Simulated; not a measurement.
## EuNi2Ge2: which magnetic order is lowest

Does EuNi2Ge2 prefer parallel or opposed moments?

Main program and level: unnamed code; PBE with U = 6 eV on Eu f; plane-wave spin-polarised DFT, collinear, PAW, self-consistent single point; PAW set soft_1.

## Step 1: The structure

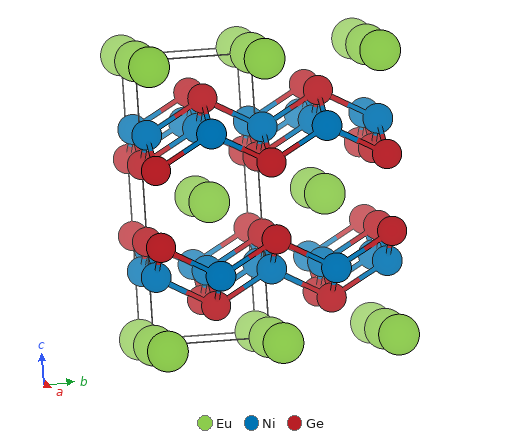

The cell as given, slightly off an axis (europium green, nickel blue, germanium red). 2×2×1 cells are drawn. This picture shows the conventional cell, with its axes. Some periodic images of atoms are drawn too.

## Step 2: Order 1, typed as ferro +++

A self-consistent run from these starting moments shows which magnetic state they lead to.

All moments start parallel, the simplest order.

input.yaml reads:

```yaml
crystal:
  lattice:
    - [-2.0531495496, 2.0531495496, 5.0246301279]
    - [2.0531495496, -2.0531495496, 5.0246301279]
    - [2.0531495496, 2.0531495496, -5.0246301279]
  atoms:
    - { symbol: Eu, position: [0.0, 0.0, 0.0], spin: 7.0 }
    - { symbol: Ni, position: [0.25, 0.75, 0.5], spin: 1.0 }
    - { symbol: Ni, position: [0.75, 0.25, 0.5], spin: 1.0 }
    - { symbol: Ge, position: [0.63527249, 0.63527249, 0.0] }
    - { symbol: Ge, position: [0.36472751, 0.36472751, 0.0] }
magnetization:
  spin_polarized: true
kpoints:
  mp_grid: { grid: [10, 10, 10] }
hamiltonian:
  xc: pbe
  hubbard:
    sites: [{ species: Eu, l: f, u_eff: 6.0 }]
    projectors: ortho-atomic
  pseudopotentials: { kind: paw, paw: { folder: soft_1 } }
scf:
  occupations: { method: fermi_dirac, width: 0.05 }
  lower_state_search: "off"
checkpoint:
  write: ground.run
  compress: false
  write_wavefunctions: false
  write_every: 100000
```

Started as:

```bash
dft run input.yaml --threads 4 --pin off --max-ram 8192MiB --backend cpu --events-out ev --progress --plain --runs-dir out
```

Numbers of over 12 decimals in the logs are rounded to 6 here.

The program printed:

```text
Engine: dft, aarch64-unknown-linux-gnu
Pseudopotentials: kind: paw
Pseudopotential: Eu, paw, valence charge 17, recommended cutoff 420 eV (normal), soft_1/Eu.paw
Pseudopotential: Ni, paw, valence charge 18, recommended cutoff 420 eV (normal), soft_1/Ni.paw
Pseudopotential: Ge, paw, valence charge 14, recommended cutoff 420 eV (normal), soft_1/Ge.paw
Functional definition: PBE
  parameter kappa = 0.804
  parameter beta = 0.066725
  exchange = pbe_x(kappa = kappa, mu = beta*pi^2/3)
  correlation = pbe_c(beta = beta)
Crystal: 5 atoms, lattice volume = 84.724 Å³
Basis set: ecut = 420 eV, 1677 PW (Γ)
Bands: 54, of which v1, the nominal top of the filled ones, is band 41 counted from 1 (40 counted from 0)
Symmetry: 16 space group operations
Space group: I4/mmm (ITA 139), of the structure as read, at distance tolerance 4.4e-5 Å
Magnetic group: BNS 139.531 (UNI 1191), of the structure as read, at distance tolerance 4.4e-5 Å
k-points: 102 of 1000
Non-local potential: Eu, projectors of the file, l = 0: 3, l = 1: 2, l = 2: 2, l = 3: 3
Non-local potential: Ni, projectors of the file, l = 0: 3, l = 1: 2, l = 2: 3, l = 3: 1
Non-local potential: Ge, projectors of the file, l = 0: 2, l = 1: 2, l = 2: 3, l = 3: 1
PAW form: soft (Blöchl's): semilocal exchange-correlation on the pseudo side does not see the compensation charge
PAW one-centre angular grid: Eu, 590 points (default); XC on 64 Gauss nodes
PAW one-centre angular grid: Ni, 590 points (default); XC on 64 Gauss nodes
PAW one-centre angular grid: Ge, 590 points (default); XC on 64 Gauss nodes
Initial density: superposition of atomic densities (chi_scale 0.1, normalization cell)
Starting moments: Σ|m| = 9 μB on 3 of 5 sites
Initial wavefunctions: pseudopotential atomic-orbital guess
Functional: x = pbe(κ = 0.804, μ = 0.219515), c = pbe(β = 0.066725)
SCF iter   1: F=—  HF=-29037.741645 eV  |F-HF|=—  |Δ(HF+E_count)|=         —  Δρ=1.96e-1 (↑1.96e-1 ↓1.85e-1)  dr2=1.30e1  dr2_m=2.51e1  M=7.851 μB ∫|m|=7.874 μB  β_m=0.30  ethr=3.10e-3  ⟨swp⟩=5.8  Hψ=40789  notcnv=0  defer=5
preconditioner: auto → Kerker (q_TF=auto, 2.708 Å⁻¹)  [metal: Δε(μ)=0.008 eV  Ē_g=15.929 eV  σ=0.050 eV  W_gap=0.04  n_scr=32 (ndim 8)  ℏωp=32.0 eV  f_vac=0.000  D(μ)=2.51/eV (n_scr^D=14)]
spin=Collinear: Kerker preconditioning applied to the charge; magnetization (m = ρ↑ − ρ↓) channel mixes plain (no charge-response kernel on spin).
SCF iter   2: F=—  HF=-29037.945157 eV  |F-HF|=—  |Δ(HF+E_count)|=   2.04e-1  Δρ=1.43e-1 (↑1.43e-1 ↓1.06e-1)  dr2=1.98e0  dr2_m=1.15e1  M=8.048 μB ∫|m|=8.111 μB  β_m=0.30  ethr=3.10e-3  ⟨swp⟩=3.3  Hψ=24315  notcnv=0  defer=989
SCF iter   3: F=—  HF=-29038.366921 eV  |F-HF|=—  |Δ(HF+E_count)|=   4.22e-1  Δρ=9.43e-2 (↑9.43e-2 ↓8.38e-2)  dr2=1.63e0  dr2_m=5.95e0  M=7.736 μB ∫|m|=7.789 μB  β_m=0.30  ethr=2.44e-3  ⟨swp⟩=2.6  Hψ=18290  notcnv=0  defer=1022
SCF iter   4: F=—  HF=-29038.433708 eV  |F-HF|=—  |Δ(HF+E_count)|=   6.68e-2  Δρ=5.81e-2 (↑5.50e-2 ↓5.81e-2)  dr2=1.91e-1  dr2_m=2.42e0  M=7.699 μB ∫|m|=7.767 μB  β_m=0.30  ethr=2.01e-3  ⟨swp⟩=3.4  Hψ=18966  notcnv=0  defer=1020
SCF iter   5: F=—  HF=-29038.715773 eV  |F-HF|=—  |Δ(HF+E_count)|=   2.82e-1  Δρ=5.63e-2 (↑5.63e-2 ↓4.39e-2)  dr2=3.20e-1  dr2_m=1.90e0  M=7.660 μB ∫|m|=7.724 μB  β_m=0.30  ethr=2.36e-4  ⟨swp⟩=3.1  Hψ=28171  notcnv=0  defer=1027
SCF iter   6: F=—  HF=-29038.657435 eV  |F-HF|=—  |Δ(HF+E_count)|=   5.83e-2  Δρ=3.17e-2 (↑3.17e-2 ↓3.00e-2)  dr2=5.50e-2  dr2_m=7.27e-1  M=7.585 μB ∫|m|=7.655 μB  β_m=0.30  ethr=2.36e-4  ⟨swp⟩=3.7  Hψ=21624  notcnv=0  defer=1024
SCF iter   7: F=—  HF=-29038.697167 eV  |F-HF|=—  |Δ(HF+E_count)|=   3.97e-2  Δρ=2.60e-2 (↑1.94e-2 ↓2.60e-2)  dr2=7.34e-2  dr2_m=3.89e-1  M=7.471 μB ∫|m|=7.541 μB  β_m=0.30  ethr=6.79e-5  ⟨swp⟩=2.5  Hψ=20054  notcnv=0  defer=1013
SCF iter   8: F=—  HF=-29038.715218 eV  |F-HF|=—  |Δ(HF+E_count)|=   1.81e-2  Δρ=1.86e-2 (↑1.62e-2 ↓1.86e-2)  dr2=1.38e-2  dr2_m=2.32e-1  M=7.437 μB ∫|m|=7.508 μB  β_m=0.30  ethr=6.79e-5  ⟨swp⟩=2.3  Hψ=15583  notcnv=0  defer=975
SCF iter   9: F=—  HF=-29038.730902 eV  |F-HF|=—  |Δ(HF+E_count)|=   1.57e-2  Δρ=1.39e-2 (↑1.24e-2 ↓1.39e-2)  dr2=5.52e-3  dr2_m=1.33e-1  M=7.396 μB ∫|m|=7.467 μB  β_m=0.30  ethr=1.70e-5  ⟨swp⟩=2.0  Hψ=17618  notcnv=0  defer=975
Mixer restart at iter 9: flushing history
spin-set hold released at iteration 9 (site moments contracting): the magnetisation degrees of freedom join the quasi-Newton model from the next iteration; the mixer history was flushed
SCF iter  10: F=—  HF=-29038.738373 eV  |F-HF|=—  |Δ(HF+E_count)|=   7.47e-3  Δρ=1.09e-2 (↑1.09e-2 ↓9.64e-3)  dr2=7.63e-4  dr2_m=8.23e-2  M=7.367 μB ∫|m|=7.437 μB  β_m=0.65  ethr=6.82e-6  ⟨swp⟩=1.9  Hψ=13650  notcnv=0  defer=975
SCF iter  11: F=—  HF=-29038.789350 eV  |F-HF|=—  |Δ(HF+E_count)|=   5.10e-2  Δρ=1.53e-2 (↑9.82e-3 ↓1.53e-2)  dr2=3.56e-1  dr2_m=1.31e-2  M=7.203 μB ∫|m|=7.267 μB  β_m=0.39  ethr=9.42e-7  ⟨swp⟩=3.4  Hψ=27482  notcnv=0  defer=975  recentre
SCF iter  12: F=—  HF=-29038.750736 eV  |F-HF|=—  |Δ(HF+E_count)|=   3.86e-2  Δρ=3.46e-3 (↑3.46e-3 ↓2.45e-3)  dr2=5.57e-4  dr2_m=6.75e-3  M=7.242 μB ∫|m|=7.308 μB  β_m=0.73  ethr=9.42e-7  ⟨swp⟩=3.0  Hψ=28894  notcnv=0  defer=970
SCF iter  13: F=—  HF=-29038.752634 eV  |F-HF|=—  |Δ(HF+E_count)|=   1.90e-3  Δρ=2.43e-3 (↑1.18e-3 ↓2.43e-3)  dr2=2.57e-3  dr2_m=1.98e-3  M=7.203 μB ∫|m|=7.265 μB  β_m=0.77  ethr=6.87e-7  ⟨swp⟩=2.5  Hψ=19960  notcnv=0  defer=970
SCF iter  14: F=—  HF=-29038.752465 eV  |F-HF|=—  |Δ(HF+E_count)|=   1.70e-4  Δρ=6.02e-4 (↑6.02e-4 ↓2.10e-4)  dr2=3.44e-4  dr2_m=6.43e-5  M=7.153 μB ∫|m|=7.213 μB  β_m=0.70  ethr=6.87e-7  ⟨swp⟩=2.4  Hψ=19760  notcnv=0  defer=970
SCF iter  15: F=—  HF=-29038.752416 eV  |F-HF|=—  |Δ(HF+E_count)|=   4.93e-5  Δρ=1.93e-4 (↑1.64e-4 ↓1.93e-4)  dr2=7.94e-5  dr2_m=1.04e-6  M=7.157 μB ∫|m|=7.216 μB  β_m=0.66  ethr=4.25e-7  ⟨swp⟩=2.5  Hψ=16511  notcnv=0  defer=970
SCF iter  16: F=—  HF=-29038.752411 eV  |F-HF|=—  |Δ(HF+E_count)|=   4.26e-6  Δρ=7.51e-5 (↑5.92e-5 ↓7.51e-5)  dr2=1.20e-5  dr2_m=2.22e-7  M=7.157 μB ∫|m|=7.217 μB  β_m=0.63  ethr=9.80e-8  ⟨swp⟩=1.6  Hψ=12325  notcnv=0  defer=970
SCF iter  17: F=—  HF=-29038.752410 eV  |F-HF|=—  |Δ(HF+E_count)|=   8.28e-7  Δρ=9.75e-6 (↑9.75e-6 ↓6.67e-6)  dr2=9.50e-8  dr2_m=1.63e-8  M=7.157 μB ∫|m|=7.217 μB  β_m=0.82  ethr=1.23e-10  ⟨swp⟩=11.1  Hψ=55387  notcnv=0
SCF iter  18: F=-29038.752411 eV  HF=-29038.752411 eV  |F-HF|=2.38e-8  |Δ(HF+E_count)|=   1.37e-7  Δρ=4.25e-6 (↑4.25e-6 ↓4.10e-6)  dr2=3.86e-8  dr2_m=1.16e-9  M=7.157 μB ∫|m|=7.217 μB  ethr=1.17e-10  ⟨swp⟩=3.3  Hψ=27593  notcnv=0
SCF 1 converged in 18 iterations: F = -29038.752411 eV  dr2 = 3.86e-8
  greatest PAW one-centre occupation: 1.001 electrons in one spin orbital (limit 2), on the Ni atom at site 2 (counted from 0), in its partial waves of l = 1
SCF converged after 18 iterations
Magnetization: 7.1572 μB (44.0786 up, 36.9214 down)
Absolute magnetization: 7.2146 μB (∫|ρ↑−ρ↓|, with the PAW one-centre terms)
Spin contamination: 0.0523 ħ² per cell (⟨S²⟩ above its minimum at these occupations)
Per-site moments (μB) at R_I (Å): [(6.887181, 1.322497), (0.024846, 0.971318), (0.024846, 0.971318), (-0.00536498, 0.971318), (-0.00536498, 0.971318)]
Free energy (F): -29038.752411 eV
Harris-Foulkes:  -29038.752411 eV  (|F-HF|=2.38e-8)
Internal energy: -29038.724688 eV  (E = F + TS)
E sigma→0 (E₀):  -29038.738549 eV
Entropy (-TS):   -0.027723 eV (-5.545 meV/atom)
Fermi energy:    13.853928 eV
--- Per-component energies (eV) ---
  E_band       = -821.119703
  E_kinetic    = 1166.873801
  E_local      = -12991.593268  (includes V_loc(G=0)·N_el)
  E_nonlocal   = 877.722084
  E_hartree    = 6439.896296
  E_xc         = -518.841368
  E_vxc        = -596.970448  (∫ρ·V_xc dr)
  E_hubbard    = 0.291804  (on-site DFT+U / exact-exchange correction)
  E_vhub       = -20.195401  (the Hubbard potential's part of the band-sum identity)
  E_paw        = -13810.588324  (= ΣΔE_a)
  E_vpaw       = -2136.727269  (= ΣTr[D̂ρ^β])
  E_aug_tail   = 0.001748  (compensation charges beyond the density's cutoff)
  E_ewald      = -10202.487460
  E_smearing   = -0.027723  (= −TS)
  E_closure    = 0.000000  (closes the sum)
  Σ components = -29038.752411   (vs F -29038.752411, Δ=0.00e0)
Occupation matrices written to <dir>
```

Run time: 24 s. Hardware: 4 threads of Arm Neoverse V2, shared host; peak memory 1 GiB.

Reading the cycles: dr2 is the Hartree energy of the density residual (eV), the measure of convergence; HF is the Harris–Foulkes estimate of the energy, which meets the free energy F at convergence.

Site moment by atom:

```
atom  site moment (μB)
 Eu1              6.89
 Ni2              0.02
 Ni3              0.02
 Ge4             -0.01
 Ge5             -0.01
```

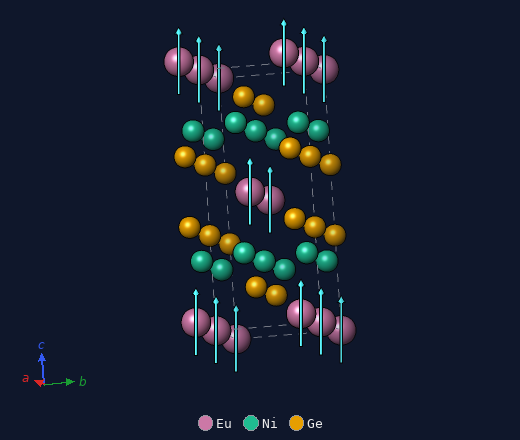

Site moment as arrows, the longest 6.89 μB. Up and down stand for the sign. Arrows give size and sign along the axis of quantisation, drawn up and down the page. 2×1×1 conventional cells are drawn. Some periodic images of atoms are drawn too.

The run ends ferromagnetic, with moments up to 6.89 μB; some typed moments fell under 0.15 μB.

## Step 3: Run 2 (antiferro q=(1/2,1/2,1/2) +−+−+−)

Wavevectors q are in fractions of the reciprocal vectors of the first cell as typed.

Opposed moments come next; the k mesh has the same density, so that energies compare.

This order needs a doubled cell of 10 atoms.

input.yaml, the sections that differ from step 2:

```yaml
crystal:
  lattice:
    - [-4.1062990992, 4.1062990992, 10.0492602558]
    - [0.0, 0.0, 10.0492602558]
    - [0.0, 4.1062990992, 0.0]
  atoms:
    - { symbol: Eu, position: [0.0, 0.0, 0.0], spin: 7.0 }
    - { symbol: Eu, position: [0.5, 0.0, 0.0], spin: -7.0 }
    - { symbol: Ni, position: [0.5, 0.75, 0.5], spin: 1.0 }
    - { symbol: Ni, position: [0.0, 0.75, 0.5], spin: -1.0 }
    - { symbol: Ni, position: [0.0, 0.25, 0.5], spin: 1.0 }
    - { symbol: Ni, position: [0.5, 0.25, 0.5], spin: -1.0 }
    - { symbol: Ge, position: [0.0, 0.63527249, 0.0] }
    - { symbol: Ge, position: [0.5, 0.63527249, 0.0] }
    - { symbol: Ge, position: [0.0, 0.36472751, 0.0] }
    - { symbol: Ge, position: [0.5, 0.36472751, 0.0] }
kpoints:
  mp_grid: { grid: [5, 10, 10] }
# magnetization, hamiltonian, scf, checkpoint: as in step 2
```

The program printed:

```text
basis.fft_grid_basis auto: the FFT boxes are laid along the combinations [[1, -1, -1], [0, 1, 0], [0, 0, 1]] of the cell's own vectors, 4.106, 10.049 and 4.106 Å long. The dense box has 30×72×30 points. Along the cell's own vectors, as sized, it would have 80×72×30, 2.67 times as many. basis.fft_grid_basis: typed keeps the cell's own vectors: state it where this run's energies or levels are differenced outside the engine with another run's, or held beside a run that keeps those vectors.
[...]
Crystal: 10 atoms, lattice volume = 169.448 Å³
Basis set: ecut = 420 eV, 3313 PW (Γ), FFT grids on a1−a2−a3, a2, a3
Bands: 108, of which v1, the nominal top of the filled ones, is band 81 counted from 1 (80 counted from 0)
Symmetry: 8 space group operations
[...]
k-points: 63 of 500 (time reversal used)
[...]
Starting moments: Σ|m| = 18 μB on 6 of 10 sites
Starting magnetic order: antiferromagnet; a translation exchanges its spin sublattices: spin-degenerate at every k-point
[...]
SCF iter   1: F=—  HF=-58075.488568 eV  |F-HF|=—  |Δ(HF+E_count)|=         —  Δρ=1.90e-1 (↑1.90e-1 ↓1.90e-1)  dr2=2.60e1  dr2_m=5.02e1  M=0.000 μB ∫|m|=15.521 μB  β_m=0.30  ethr=3.10e-3  ⟨swp⟩=4.5  Hψ=26804  notcnv=0  defer=162
[...]
SCF iter  18: F=-58077.508104 eV  HF=-58077.508104 eV  |F-HF|=3.56e-8  |Δ(HF+E_count)|=   1.85e-6  Δρ=2.59e-6 (↑2.59e-6 ↓2.59e-6)  dr2=2.82e-8  dr2_m=3.46e-9  M=0.000 μB ∫|m|=14.344 μB  ethr=6.17e-11  ⟨swp⟩=12.2  Hψ=38557  notcnv=0
SCF 1 converged in 18 iterations: F = -58077.508104 eV  dr2 = 2.82e-8
[...]
SCF converged after 18 iterations
Magnetization: 0.0000 μB (81.0000 up, 81.0000 down)
Absolute magnetization: 14.4109 μB (∫|ρ↑−ρ↓|, with the PAW one-centre terms)
[...]
Per-site moments (μB) at R_I (Å): [(6.881782, 1.322497), (-6.881782, 1.322497), (-2.1948607074395833e-5, 0.971318), (2.1948607074383836e-5, 0.971318), (-2.1948607073167032e-5, 0.971318), (2.1948607073107218e-5, 0.971318), (0.0067615, 0.971318), (-0.0067615, 0.971318), (0.00676126, 0.971318), (-0.00676126, 0.971318)]
Free energy (F): -58077.508104 eV
[...]
Internal energy: -58077.453843 eV  (E = F + TS)
E sigma→0 (E₀):  -58077.480973 eV
Entropy (-TS):   -0.054261 eV (-5.426 meV/atom)
Fermi energy:    13.854728 eV
[...]
Occupation matrices written to <dir>
```

It took 73 s on 4 threads; peak memory 1.9 GiB; 4.8 min of CPU time.

Site moment by atom:

```
atom  site moment (μB)
 Eu1              6.88
 Eu2             -6.88
 Ni3              0.00
 Ni4              0.00
 Ni5              0.00
 Ni6              0.00
 Ge7              0.01
 Ge8             -0.01
 Ge9              0.01
Ge10             -0.01
```

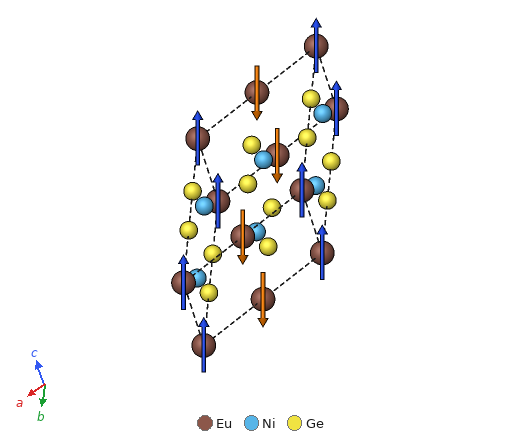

Site moment as arrows, the longest 6.88 μB. Up and down stand for the sign. Arrows give size and sign along the axis of quantisation, drawn up and down the page. The two directions have two colours. Some periodic images of atoms are drawn too.

The run ends antiferromagnetic, with moments up to 6.88 μB; some typed moments fell under 0.15 μB, 0.328 meV an atom below the first run in free energy.

## Step 4: Run 3 (antiferro q=(0,0,1/2) +−+−−+)

The density is converged from the given moments; the state reached depends on that start.

The cell is doubled to 10 atoms to hold this order.

This run holds the same structure in another cell (a 11.607 → 5.803 Å, b 10.049 → 5.803 Å, c 4.106 → 11.607 Å, α 90.0 → 138.6°, β 69.3 → 138.6°, γ 30.0 → 60.0°).

input.yaml, the sections that differ from step 3:

```yaml
crystal:
  lattice:
    - [-2.0531495496, 2.0531495496, 5.0246301279]
    - [2.0531495496, -2.0531495496, 5.0246301279]
    - [4.1062990992, 4.1062990992, -10.0492602558]
  atoms:
    - { symbol: Eu, position: [0.0, 0.0, 0.0], spin: 7.0 }
    - { symbol: Eu, position: [0.0, 0.0, 0.5], spin: -7.0 }
    - { symbol: Ni, position: [0.25, 0.75, 0.25], spin: 1.0 }
    - { symbol: Ni, position: [0.25, 0.75, 0.75], spin: -1.0 }
    - { symbol: Ni, position: [0.75, 0.25, 0.25], spin: -1.0 }
    - { symbol: Ni, position: [0.75, 0.25, 0.75], spin: 1.0 }
    - { symbol: Ge, position: [0.63527249, 0.63527249, 0.0] }
    - { symbol: Ge, position: [0.63527249, 0.63527249, 0.5] }
    - { symbol: Ge, position: [0.36472751, 0.36472751, 0.0] }
    - { symbol: Ge, position: [0.36472751, 0.36472751, 0.5] }
kpoints:
  mp_grid: { grid: [10, 10, 5] }
# magnetization, hamiltonian, scf, checkpoint: as in step 3
```

The program printed:

```text
[...]
Crystal: 10 atoms, lattice volume = 169.448 Å³
Basis set: ecut = 420 eV, 3343 PW (Γ)
Bands: 108, of which v1, the nominal top of the filled ones, is band 81 counted from 1 (80 counted from 0)
Symmetry: 4 space group operations
[...]
k-points: 156 of 500
[...]
Starting moments: Σ|m| = 18 μB on 6 of 10 sites
[...]
Free energy (F): -58077.506090 eV
[...]
Internal energy: -58077.450790 eV  (E = F + TS)
E sigma→0 (E₀):  -58077.478440 eV
Entropy (-TS):   -0.055300 eV (-5.530 meV/atom)
Fermi energy:    13.853818 eV
[...]
Occupation matrices written to <dir>
[key lines of the parts left out:]
SCF converged after 19 iterations
Magnetization: 0.0000 μB (81.0000 up, 81.0000 down)
```

It took 84 s on 4 threads; peak memory 4 GiB.

Site moment by atom:

```csv
atom,site moment (μB)
Eu1,6.88
Eu2,-6.88
Ni3,0.00
Ni4,0.00
Ni5,0.00
Ni6,0.00
Ge7,0.00
Ge8,0.00
Ge9,0.00
Ge10,0.00
```

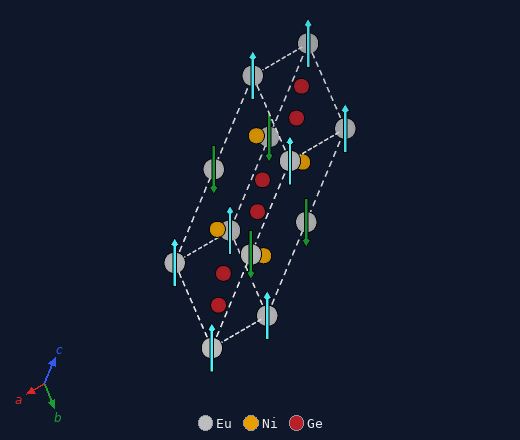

Site moment as arrows, the longest 6.88 μB. Up and down stand for the sign. Arrows give size and sign along the axis of quantisation, drawn up and down the page. The two directions have two colours. Some periodic images of atoms are drawn too.

The run ends antiferromagnetic, with moments up to 6.88 μB; some typed moments fell under 0.15 μB, 0.127 meV an atom below the first run in free energy.

## Step 5: Start 4: antiferro q=(0,0,1/2) +−+−+−

The cell is doubled to 10 atoms to hold this order.

Changes to input.yaml since step 4:

```diff
@@ -10,4 +10,4 @@
     - { symbol: Ni, position: [0.25, 0.75, 0.75], spin: -1.0 }
-    - { symbol: Ni, position: [0.75, 0.25, 0.25], spin: -1.0 }
-    - { symbol: Ni, position: [0.75, 0.25, 0.75], spin: 1.0 }
+    - { symbol: Ni, position: [0.75, 0.25, 0.25], spin: 1.0 }
+    - { symbol: Ni, position: [0.75, 0.25, 0.75], spin: -1.0 }
     - { symbol: Ge, position: [0.63527249, 0.63527249, 0.0] }
```

The program printed:

```text
[...]
Crystal: 10 atoms, lattice volume = 169.448 Å³
Basis set: ecut = 420 eV, 3343 PW (Γ)
Bands: 108, of which v1, the nominal top of the filled ones, is band 81 counted from 1 (80 counted from 0)
Symmetry: 4 space group operations
[...]
k-points: 93 of 500 (time reversal used)
[...]
Starting moments: Σ|m| = 18 μB on 6 of 10 sites
[...]
Free energy (F): -58077.506090 eV
[...]
Internal energy: -58077.450790 eV  (E = F + TS)
E sigma→0 (E₀):  -58077.478440 eV
Entropy (-TS):   -0.055300 eV (-5.530 meV/atom)
Fermi energy:    13.853815 eV
[...]
Occupation matrices written to <dir>
[key lines of the parts left out:]
SCF converged after 19 iterations
Magnetization: 0.0000 μB (81.0000 up, 81.0000 down)
```

Elapsed: 83 s, on 4 threads; peak memory 2.6 GiB.

The run ends antiferromagnetic, with moments up to 6.88 μB; some typed moments fell under 0.15 μB, 0.127 meV an atom below the first run in free energy.

[end of part 1 of 2]

[Logs and program files are shortened in this print: banners, set-up blocks, solver, clock and traceback lines can be left out without a mark of their own.]

[Logs are printed without paths, hosts, clocks, repeated set-up lines and the standing remarks that a program may print on its own settings, such as how far it seeks lower states.]

[Hosts, paths, dates, database ids (printed as entryN), source tags and the programs' standing remarks are cut or masked in the printed files.]

[Where a cell is said to come from a database of computed structures, the database is the Materials Project.]
